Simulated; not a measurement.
**Single-point calculation of Cs₄Ca₃YbF₁₂ (part 1 of 2)**

System: Cs₄Ca₃YbF₁₂ (defect cell, 20 atoms in the cell).
Method: DFT PBE+U, scalar-relativistic, plane waves, PAW, Ueff = 3 eV on Yb f, spin-polarised.

The structure derives from a Materials Project entry. It belongs to a series of runs on one base structure; here: search for the state of the open shells. Figures and captions count atoms from 1; the log counts them from 0 in places.

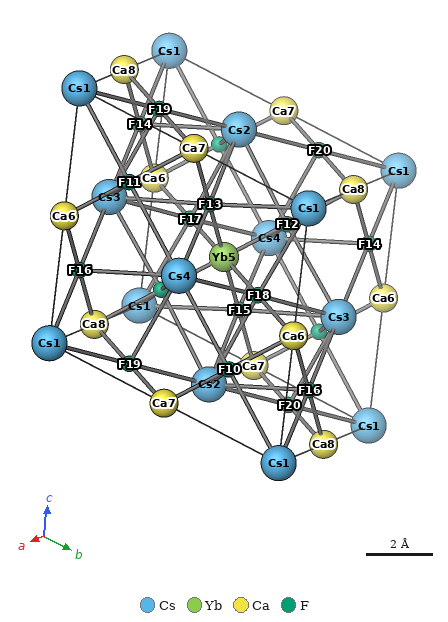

Figure 1. The structure as given in the input (ball-and-stick view of the cell of the calculation, seen slightly off an axis; atoms are numbered from 1 in the order of the input).

Input:
```yaml
crystal:
  lattice:
    - [-4.5790334442, 4.5790334442, 4.5790334442]
    - [4.5790334442, -4.5790334442, 4.5790334442]
    - [4.5790334442, 4.5790334442, -4.5790334442]
  atoms:
    - { symbol: Cs, position: [0.0, 0.0, 0.0] }
    - { symbol: Cs, position: [0.5, 0.5, 0.0] }
    - { symbol: Cs, position: [0.5, 0.0, 0.5] }
    - { symbol: Cs, position: [0.0, 0.5, 0.5] }
    - { symbol: Yb, position: [0.5, 0.5, 0.5], spin: 1.0 }
    - { symbol: Ca, position: [0.0, 0.0, 0.5] }
    - { symbol: Ca, position: [0.0, 0.5, 0.0] }
    - { symbol: Ca, position: [0.5, 0.0, 0.0] }
    - { symbol: F, position: [0.5, 0.2573280956, 0.2573280956] }
    - { symbol: F, position: [0.0, 0.75, 0.25] }
    - { symbol: F, position: [0.0, 0.25, 0.75] }
    - { symbol: F, position: [0.5, 0.7426719044, 0.7426719044] }
    - { symbol: F, position: [0.7426719044, 0.5, 0.7426719044] }
    - { symbol: F, position: [0.25, 0.0, 0.75] }
    - { symbol: F, position: [0.2573280956, 0.5, 0.2573280956] }
    - { symbol: F, position: [0.75, 0.0, 0.25] }
    - { symbol: F, position: [0.2573280956, 0.2573280956, 0.5] }
    - { symbol: F, position: [0.7426719044, 0.7426719044, 0.5] }
    - { symbol: F, position: [0.75, 0.25, 0.0] }
    - { symbol: F, position: [0.25, 0.75, 0.0] }
  host:
    lattice:
      - [4.5790334442, 0.0, 0.0]
      - [0.0, 4.5790334442, 0.0]
      - [0.0, 0.0, 4.5790334442]
    atoms:
      - { symbol: Cs, position: [0.0, 0.0, 0.0] }
      - { symbol: Ca, position: [0.5, 0.5, 0.5] }
      - { symbol: F, position: [0.0, 0.5, 0.5] }
      - { symbol: F, position: [0.5, 0.0, 0.5] }
      - { symbol: F, position: [0.5, 0.5, 0.0] }
basis:
  ecutwfc: 420
  xc_grid: 2
kpoints:
  mp_grid: { grid: [1, 1, 1], shift: [0.0, 0.0, 0.0] }
hamiltonian:
  xc: pbe
  hubbard: { sites: [{ species: Yb, l: f, u_eff: 3.0 }] }
scf:
  occupations: { method: gaussian, width: 0.02 }
output:
  forces: true
  stress: false
  eigenvalues: true
  populations: true
  hubbard: { sites: [{ species: Yb, l: f }] }
magnetization:
  spin_polarized: true
```

Hardware: 8 threads of Arm Neoverse V2, 24 GiB of memory available, shared host.

Run as:
```bash
dft run input.yaml --threads 8 --pin off --max-ram 14336MiB --backend cpu --events-out ev --progress --plain --runs-dir out
```

What the program printed:
```
Cs: projections on atomic orbitals take those of the free atom [Kr 4d10] 5s2 5p6 6s1, of charge +0.00 (hamiltonian.pseudopotentials.projection_atoms); the dataset's partial waves leave at most 8.5e-6 of an orbital's norm unspanned inside its sphere
Yb: projections on atomic orbitals take those of the free atom [Kr 4d10] 4f14 5s2 5p6 5d0 6s2, of charge +0.00 (hamiltonian.pseudopotentials.projection_atoms); the dataset's partial waves leave at most 1.5e-4 of an orbital's norm unspanned inside its sphere
Ca: projections on atomic orbitals take those of the free atom [Ne] 3s2 3p6 4s2, of charge +0.00 (hamiltonian.pseudopotentials.projection_atoms); the dataset's partial waves leave at most 2.9e-7 of an orbital's norm unspanned inside its sphere
F: projections on atomic orbitals take those of the free atom [He] 2s2 2p5, of charge +0.00 (hamiltonian.pseudopotentials.projection_atoms); the dataset's partial waves leave at most 1.6e-8 of an orbital's norm unspanned inside its sphere
Engine: dft, aarch64-unknown-linux-gnu
Pseudopotentials: kind: paw
Pseudopotential: Cs, paw, valence charge 9, recommended cutoff 420 eV (normal), Cs.paw
Pseudopotential: Yb, paw, valence charge 24, recommended cutoff 420 eV (normal), Yb.paw
Pseudopotential: Ca, paw, valence charge 10, recommended cutoff 420 eV (normal), Ca.paw
Pseudopotential: F, paw, valence charge 7, recommended cutoff 420 eV (normal), F.paw
Functional definition: PBE
  parameter kappa = 0.804
  parameter beta = 0.06672455060314922
  exchange = pbe_x(kappa = kappa, mu = beta*pi^2/3)
  correlation = pbe_c(beta = beta)
Crystal: 20 atoms, lattice volume = 384.044 Å³
Basis set: ecut = 420 eV, 7635 PW (Γ), exchange–correlation on 108×108×108 points (8 copies of the dense FFT grid, shifted against one another)
Bands: 108, of which v1, the nominal top of the filled ones, is band 87 counted from 1 (86 counted from 0)
Symmetry: 48 space group operations
Space group: Im-3m (ITA 229), of the structure as read, at distance tolerance 7.3e-5 Å
Magnetic group: BNS 229.140 (UNI 1642), of the structure as read, at distance tolerance 7.3e-5 Å
k-points: 1
Non-local potential: Cs, projectors of the file, l = 0: 3, l = 1: 2, l = 2: 2, l = 3: 2
Non-local potential: Yb, projectors of the file, l = 0: 3, l = 1: 2, l = 2: 2, l = 3: 3
Non-local potential: Ca, projectors of the file, l = 0: 3, l = 1: 2, l = 2: 2
Non-local potential: F, projectors of the file, l = 0: 2, l = 1: 2, l = 2: 1
PAW form: soft (Blöchl's): semilocal exchange-correlation on the pseudo side does not see the compensation charge
PAW one-centre angular grid: Cs, 194 points (default); XC on 64 Gauss nodes
PAW one-centre angular grid: Yb, 590 points (default); XC on 64 Gauss nodes
PAW one-centre angular grid: Ca, 110 points (default); XC on 64 Gauss nodes
PAW one-centre angular grid: F, 110 points (default); XC on 64 Gauss nodes
Initial density: superposition of atomic densities (chi_scale 0.1, normalization cell, long waves kept (reshape's long-wave potential 0.08 eV rms))
Starting moments: Σ|m| = 1 μB on 1 of 20 sites
Initial wavefunctions: pseudopotential atomic-orbital guess
Functional: x = pbe(κ = 0.804, μ = 0.2195149727645171), c = pbe(β = 0.06672455060314922)
SCF iter   1: F=—  HF=-51687.042667 eV  |F-HF|=—  |Δ(HF+E_count)|=         —  Δρ=2.77e-1 (↑8.98e-2 ↓2.77e-1)  dr2=5.72e2  dr2_m=5.86e1  M=6.000 μB ∫|m|=6.005 μB  β_m=1.00  ethr=3.10e-3  ⟨swp⟩=17.0  Hψ=1534  notcnv=0  defer=7
preconditioner: auto → Resta (q_TF=auto, 2.391 Å⁻¹)  ε∞=9.9  [insulator: Δε(μ)=0.071 eV  Ē_g=6.658 eV  σ=0.020 eV  W_gap=0.99  n_scr=86 (ndim 8)  ℏωp=19.9 eV  f_vac=0.000  D(μ)=3.99/eV (n_scr^D=12)  ε∞_Penn≈9.9]
spin=Collinear: Resta preconditioning applied to the charge; magnetization (m = ρ↑ − ρ↓) channel mixes plain (no charge-response kernel on spin).
SCF iter   2: F=—  HF=-51712.037160 eV  |F-HF|=—  |Δ(HF+E_count)|=    2.50e1  Δρ=2.03e-1 (↑7.45e-2 ↓2.03e-1)  dr2=6.23e1  dr2_m=6.53e1  M=0.000 μB ∫|m|=0.733 μB  β_m=0.30  ethr=3.10e-3  ⟨swp⟩=7.0  Hψ=1160  notcnv=0  defer=28
SCF iter   3: F=—  HF=-51668.237583 eV  |F-HF|=—  |Δ(HF+E_count)|=    4.38e1  Δρ=1.39e-1 (↑5.76e-2 ↓1.39e-1)  dr2=2.51e1  dr2_m=3.33e1  M=0.000 μB ∫|m|=0.436 μB  β_m=0.30  ethr=3.10e-3  ⟨swp⟩=6.0  Hψ=702  notcnv=0  defer=30
SCF iter   4: F=—  HF=-51688.907040 eV  |F-HF|=—  |Δ(HF+E_count)|=    2.07e1  Δρ=4.12e-1 (↑4.12e-1 ↓2.73e-1)  dr2=2.19e3  dr2_m=1.74e1  M=-1.992 μB ∫|m|=2.286 μB  β_m=0.30  ethr=3.10e-3  ⟨swp⟩=11.0  Hψ=940  notcnv=0  defer=30
SCF iter   5: F=—  HF=-51661.595544 eV  |F-HF|=—  |Δ(HF+E_count)|=    2.73e1  Δρ=7.50e-2 (↑2.73e-2 ↓7.50e-2)  dr2=9.77e0  dr2_m=8.94e0  M=0.000 μB ∫|m|=0.260 μB  β_m=0.30  ethr=3.10e-3  ⟨swp⟩=4.5  Hψ=481  notcnv=0  defer=21
SCF iter   6: F=—  HF=-51667.608521 eV  |F-HF|=—  |Δ(HF+E_count)|=    6.01e0  Δρ=6.49e-2 (↑8.01e-3 ↓6.49e-2)  dr2=1.30e1  dr2_m=4.52e0  M=0.000 μB ∫|m|=0.181 μB  β_m=0.30  ethr=3.10e-3  ⟨swp⟩=6.5  Hψ=511  notcnv=0  defer=29
Mixer restart at iter 6: flushing history
spin-set hold released at iteration 6 (site moments contracting): the magnetisation degrees of freedom join the quasi-Newton model from the next iteration; the mixer history was flushed
SCF iter   7: F=—  HF=-51663.731489 eV  |F-HF|=—  |Δ(HF+E_count)|=    3.88e0  Δρ=3.79e-2 (↑1.41e-2 ↓3.79e-2)  dr2=3.68e0  dr2_m=2.31e0  M=0.000 μB ∫|m|=0.136 μB  β_m=0.38  ethr=3.10e-3  ⟨swp⟩=6.0  Hψ=479  notcnv=0  defer=26
SCF iter   8: F=—  HF=-51663.690661 eV  |F-HF|=—  |Δ(HF+E_count)|=   4.08e-2  Δρ=2.18e-2 (↑7.37e-3 ↓2.18e-2)  dr2=1.79e0  dr2_m=7.06e-1  M=0.000 μB ∫|m|=0.077 μB  β_m=0.51  ethr=2.12e-3  ⟨swp⟩=4.0  Hψ=359  notcnv=0  defer=26
SCF iter   9: F=—  HF=-51663.239767 eV  |F-HF|=—  |Δ(HF+E_count)|=   4.51e-1  Δρ=2.52e-3 (↑2.43e-3 ↓2.52e-3)  dr2=1.60e-1  dr2_m=9.46e-4  M=0.000 μB ∫|m|=0.007 μB  β_m=0.76  ethr=1.03e-3  ⟨swp⟩=5.5  Hψ=428  notcnv=0  defer=30
SCF iter  10: F=—  HF=-51663.269534 eV  |F-HF|=—  |Δ(HF+E_count)|=   2.98e-2  Δρ=1.70e-3 (↑8.94e-4 ↓1.70e-3)  dr2=3.42e-2  dr2_m=1.24e-3  M=0.000 μB ∫|m|=0.005 μB  β_m=0.78  ethr=9.20e-5  ⟨swp⟩=5.5  Hψ=459  notcnv=0  defer=30
SCF iter  11: F=—  HF=-51663.465845 eV  |F-HF|=—  |Δ(HF+E_count)|=   1.96e-1  Δρ=5.34e-2 (↑4.53e-2 ↓5.34e-2)  dr2=4.41e1  dr2_m=5.79e-2  M=0.166 μB ∫|m|=0.166 μB  β_m=0.47  ethr=1.96e-5  ⟨swp⟩=4.5  Hψ=439  notcnv=0  defer=32  recentre
SCF iter  12: F=—  HF=-51663.253601 eV  |F-HF|=—  |Δ(HF+E_count)|=   2.12e-1  Δρ=1.86e-3 (↑5.80e-4 ↓1.86e-3)  dr2=2.21e-2  dr2_m=1.66e-3  M=0.035 μB ∫|m|=0.038 μB  β_m=0.51  ethr=1.96e-5  ⟨swp⟩=2.0  Hψ=233  notcnv=0  defer=30
SCF iter  13: F=—  HF=-51663.258335 eV  |F-HF|=—  |Δ(HF+E_count)|=   4.73e-3  Δρ=1.83e-3 (↑3.82e-4 ↓1.83e-3)  dr2=2.43e-2  dr2_m=1.96e-3  M=0.000 μB ∫|m|=0.004 μB  β_m=0.49  ethr=1.27e-5  ⟨swp⟩=2.0  Hψ=392  notcnv=0  defer=30
SCF iter  14: F=—  HF=-51663.258563 eV  |F-HF|=—  |Δ(HF+E_count)|=   2.28e-4  Δρ=1.57e-3 (↑5.87e-4 ↓1.57e-3)  dr2=2.24e-2  dr2_m=8.93e-4  M=0.000 μB ∫|m|=0.002 μB  β_m=0.71  ethr=1.27e-5  ⟨swp⟩=1.0  Hψ=218  notcnv=0  defer=30
SCF iter  15: F=—  HF=-51663.259490 eV  |F-HF|=—  |Δ(HF+E_count)|=   9.27e-4  Δρ=1.30e-3 (↑8.79e-4 ↓1.30e-3)  dr2=2.17e-2  dr2_m=1.61e-4  M=0.000 μB ∫|m|=0.001 μB  β_m=0.45  ethr=1.27e-5  ⟨swp⟩=1.0  Hψ=186  notcnv=0  defer=30
SCF iter  16: F=—  HF=-51663.259189 eV  |F-HF|=—  |Δ(HF+E_count)|=   3.01e-4  Δρ=1.22e-3 (↑9.40e-4 ↓1.22e-3)  dr2=2.11e-2  dr2_m=6.73e-5  M=0.000 μB ∫|m|=0.001 μB  β_m=0.50  ethr=1.25e-5  ⟨swp⟩=1.0  Hψ=186  notcnv=0  defer=30
SCF iter  17: F=—  HF=-51663.258978 eV  |F-HF|=—  |Δ(HF+E_count)|=   2.10e-4  Δρ=1.15e-3 (↑9.65e-4 ↓1.15e-3)  dr2=2.04e-2  dr2_m=3.14e-5  M=0.000 μB ∫|m|=0.000 μB  β_m=0.36  ethr=1.21e-5  ⟨swp⟩=1.0  Hψ=186  notcnv=0  defer=30
SCF iter  18: F=—  HF=-51663.257875 eV  |F-HF|=—  |Δ(HF+E_count)|=   1.10e-3  Δρ=1.10e-3 (↑9.11e-4 ↓1.10e-3)  dr2=1.84e-2  dr2_m=3.08e-5  M=0.000 μB ∫|m|=0.000 μB  β_m=0.07  ethr=1.17e-5  ⟨swp⟩=1.0  Hψ=186  notcnv=0  defer=30
SCF iter  19: F=—  HF=-51663.255477 eV  |F-HF|=—  |Δ(HF+E_count)|=   2.40e-3  Δρ=8.92e-4 (↑6.87e-4 ↓8.92e-4)  dr2=1.29e-2  dr2_m=3.79e-5  M=0.000 μB ∫|m|=0.001 μB  β_m=0.06  ethr=1.06e-5  ⟨swp⟩=2.0  Hψ=200  notcnv=0  defer=30
SCF iter  20: F=—  HF=-51663.255947 eV  |F-HF|=—  |Δ(HF+E_count)|=   4.70e-4  Δρ=9.52e-4 (↑7.11e-4 ↓9.52e-4)  dr2=1.36e-2  dr2_m=5.28e-5  M=0.000 μB ∫|m|=0.001 μB  β_m=0.28  ethr=7.39e-6  ⟨swp⟩=2.0  Hψ=200  notcnv=0  defer=30
SCF iter  21: F=—  HF=-51663.266921 eV  |F-HF|=—  |Δ(HF+E_count)|=   1.10e-2  Δρ=2.81e-2 (↑2.81e-2 ↓1.31e-2)  dr2=7.68e0  dr2_m=1.98e-1  M=-0.315 μB ∫|m|=0.320 μB  β_m=0.14  ethr=7.39e-6  ⟨swp⟩=2.0  Hψ=360  notcnv=0  defer=30  recentre
SCF iter  22: F=—  HF=-51663.255097 eV  |F-HF|=—  |Δ(HF+E_count)|=   1.18e-2  Δρ=9.79e-4 (↑9.79e-4 ↓4.02e-4)  dr2=9.71e-3  dr2_m=2.98e-4  M=-0.000 μB ∫|m|=0.001 μB  β_m=0.10  ethr=7.39e-6  ⟨swp⟩=2.0  Hψ=426  notcnv=0  defer=30
SCF iter  23: F=—  HF=-51663.255257 eV  |F-HF|=—  |Δ(HF+E_count)|=   1.60e-4  Δρ=1.00e-3 (↑1.00e-3 ↓4.01e-4)  dr2=9.85e-3  dr2_m=3.21e-4  M=-0.000 μB ∫|m|=0.001 μB  β_m=0.07  ethr=5.58e-6  ⟨swp⟩=1.0  Hψ=186  notcnv=0  defer=30
SCF iter  24: F=—  HF=-51663.254822 eV  |F-HF|=—  |Δ(HF+E_count)|=   4.35e-4  Δρ=9.66e-4 (↑9.66e-4 ↓4.01e-4)  dr2=8.96e-3  dr2_m=2.85e-4  M=-0.000 μB ∫|m|=0.001 μB  β_m=0.05  ethr=5.58e-6  ⟨swp⟩=1.0  Hψ=186  notcnv=0  defer=30
SCF iter  25: F=—  HF=-51663.254950 eV  |F-HF|=—  |Δ(HF+E_count)|=   1.28e-4  Δρ=9.80e-4 (↑9.80e-4 ↓4.07e-4)  dr2=9.10e-3  dr2_m=2.92e-4  M=-0.000 μB ∫|m|=0.001 μB  β_m=0.04  ethr=5.15e-6  ⟨swp⟩=1.0  Hψ=186  notcnv=0  defer=30
SCF iter  26: F=—  HF=-51663.254073 eV  |F-HF|=—  |Δ(HF+E_count)|=   8.77e-4  Δρ=8.47e-4 (↑8.47e-4 ↓3.71e-4)  dr2=6.97e-3  dr2_m=2.02e-4  M=-0.000 μB ∫|m|=0.001 μB  β_m=0.04  ethr=5.15e-6  ⟨swp⟩=1.0  Hψ=186  notcnv=0  defer=30
SCF iter  27: F=—  HF=-51663.254223 eV  |F-HF|=—  |Δ(HF+E_count)|=   1.50e-4  Δρ=8.62e-4 (↑8.62e-4 ↓3.80e-4)  dr2=7.09e-3  dr2_m=2.06e-4  M=-0.000 μB ∫|m|=0.001 μB  β_m=0.02  ethr=4.01e-6  ⟨swp⟩=1.0  Hψ=186  notcnv=0  defer=30
SCF iter  28: F=—  HF=-51663.254168 eV  |F-HF|=—  |Δ(HF+E_count)|=   5.47e-5  Δρ=8.59e-4 (↑8.59e-4 ↓3.70e-4)  dr2=6.95e-3  dr2_m=2.12e-4  M=-0.000 μB ∫|m|=0.001 μB  β_m=0.00  ethr=4.01e-6  ⟨swp⟩=1.0  Hψ=186  notcnv=0  defer=30
SCF iter  29: F=—  HF=-51663.253721 eV  |F-HF|=—  |Δ(HF+E_count)|=   4.47e-4  Δρ=8.04e-4 (↑8.04e-4 ↓3.10e-4)  dr2=5.84e-3  dr2_m=2.17e-4  M=-0.000 μB ∫|m|=0.001 μB  β_m=0.00  ethr=4.00e-6  ⟨swp⟩=1.0  Hψ=186  notcnv=0  defer=30
SCF iter  30: F=—  HF=-51663.253081 eV  |F-HF|=—  |Δ(HF+E_count)|=   6.40e-4  Δρ=6.89e-4 (↑6.89e-4 ↓2.26e-4)  dr2=3.99e-3  dr2_m=1.97e-4  M=-0.000 μB ∫|m|=0.001 μB  β_m=0.03  ethr=3.36e-6  ⟨swp⟩=1.0  Hψ=186  notcnv=0  defer=30
SCF iter  31: F=—  HF=-51663.263051 eV  |F-HF|=—  |Δ(HF+E_count)|=   9.97e-3  Δρ=2.74e-2 (↑2.74e-2 ↓4.55e-3)  dr2=4.61e0  dr2_m=4.62e-1  M=-0.475 μB ∫|m|=0.476 μB  β_m=0.03  ethr=2.29e-6  ⟨swp⟩=2.0  Hψ=331  notcnv=0  defer=30  recentre
SCF iter  32: F=—  HF=-51663.252914 eV  |F-HF|=—  |Δ(HF+E_count)|=   1.01e-2  Δρ=6.47e-4 (↑6.47e-4 ↓1.34e-4)  dr2=2.94e-3  dr2_m=2.39e-4  M=-0.001 μB ∫|m|=0.002 μB  β_m=0.02  ethr=2.29e-6  ⟨swp⟩=2.0  Hψ=366  notcnv=0  defer=30
SCF iter  33: F=—  HF=-51663.252898 eV  |F-HF|=—  |Δ(HF+E_count)|=   1.64e-5  Δρ=6.42e-4 (↑6.42e-4 ↓1.28e-4)  dr2=2.80e-3  dr2_m=2.41e-4  M=-0.001 μB ∫|m|=0.002 μB  β_m=0.02  ethr=1.69e-6  ⟨swp⟩=1.0  Hψ=186  notcnv=0  defer=30
SCF iter  34: F=—  HF=-51663.252908 eV  |F-HF|=—  |Δ(HF+E_count)|=   1.06e-5  Δρ=6.31e-4 (↑6.31e-4 ↓1.46e-4)  dr2=2.77e-3  dr2_m=2.13e-4  M=-0.001 μB ∫|m|=0.002 μB  β_m=0.02  ethr=1.61e-6  ⟨swp⟩=1.0  Hψ=186  notcnv=0  defer=30
SCF iter  35: F=—  HF=-51663.252909 eV  |F-HF|=—  |Δ(HF+E_count)|=   1.15e-6  Δρ=6.14e-4 (↑6.14e-4 ↓1.28e-4)  dr2=2.64e-3  dr2_m=2.14e-4  M=-0.001 μB ∫|m|=0.002 μB  β_m=0.01  ethr=1.59e-6  ⟨swp⟩=1.0  Hψ=186  notcnv=0  defer=30
SCF iter  36: F=—  HF=-51663.252923 eV  |F-HF|=—  |Δ(HF+E_count)|=   1.37e-5  Δρ=6.27e-4 (↑6.27e-4 ↓1.27e-4)  dr2=2.73e-3  dr2_m=2.29e-4  M=-0.001 μB ∫|m|=0.002 μB  β_m=0.01  ethr=1.52e-6  ⟨swp⟩=1.0  Hψ=186  notcnv=0  defer=30
SCF iter  37: F=—  HF=-51663.252872 eV  |F-HF|=—  |Δ(HF+E_count)|=   5.08e-5  Δρ=5.99e-4 (↑5.99e-4 ↓1.33e-4)  dr2=2.51e-3  dr2_m=2.01e-4  M=-0.002 μB ∫|m|=0.002 μB  β_m=0.01  ethr=1.52e-6  ⟨swp⟩=1.0  Hψ=186  notcnv=0  defer=30
SCF iter  38: F=—  HF=-51663.252854 eV  |F-HF|=—  |Δ(HF+E_count)|=   1.80e-5  Δρ=5.84e-4 (↑5.84e-4 ↓1.30e-4)  dr2=2.36e-3  dr2_m=1.92e-4  M=-0.002 μB ∫|m|=0.003 μB  β_m=0.00  ethr=1.44e-6  ⟨swp⟩=1.0  Hψ=186  notcnv=0  defer=30
SCF iter  39: F=—  HF=-51663.252940 eV  |F-HF|=—  |Δ(HF+E_count)|=   8.56e-5  Δρ=1.94e-3 (↑1.94e-3 ↓7.04e-5)  dr2=1.69e-2  dr2_m=3.31e-3  M=-0.051 μB ∫|m|=0.051 μB  β_m=0.00  ethr=1.36e-6  ⟨swp⟩=2.0  Hψ=200  notcnv=0  defer=30  recentre
SCF iter  40: F=—  HF=-51663.252797 eV  |F-HF|=—  |Δ(HF+E_count)|=   1.42e-4  Δρ=1.09e-3 (↑1.09e-3 ↓6.22e-5)  dr2=5.19e-3  dr2_m=1.04e-3  M=-0.034 μB ∫|m|=0.034 μB  β_m=0.00  ethr=1.36e-6  ⟨swp⟩=1.0  Hψ=186  notcnv=0  defer=30
SCF iter  41: F=—  HF=-51663.252710 eV  |F-HF|=—  |Δ(HF+E_count)|=   8.76e-5  Δρ=2.06e-4 (↑2.06e-4 ↓9.16e-5)  dr2=4.61e-4  dr2_m=1.40e-5  M=-0.009 μB ∫|m|=0.009 μB  β_m=0.00  ethr=1.36e-6  ⟨swp⟩=1.0  Hψ=186  notcnv=0  defer=30
SCF iter  42: F=—  HF=-51663.252701 eV  |F-HF|=—  |Δ(HF+E_count)|=   8.69e-6  Δρ=1.26e-4 (↑1.26e-4 ↓9.15e-5)  dr2=2.79e-4  dr2_m=1.36e-6  M=-0.010 μB ∫|m|=0.011 μB  β_m=0.00  ethr=2.65e-7  ⟨swp⟩=1.0  Hψ=186  notcnv=0  defer=30
```

Run time: the PBE+U single point behind this (20 atoms in its input) took 5.5 s of wall time on 8 threads of Arm Neoverse V2. The machine was shared, and the program was a development build.
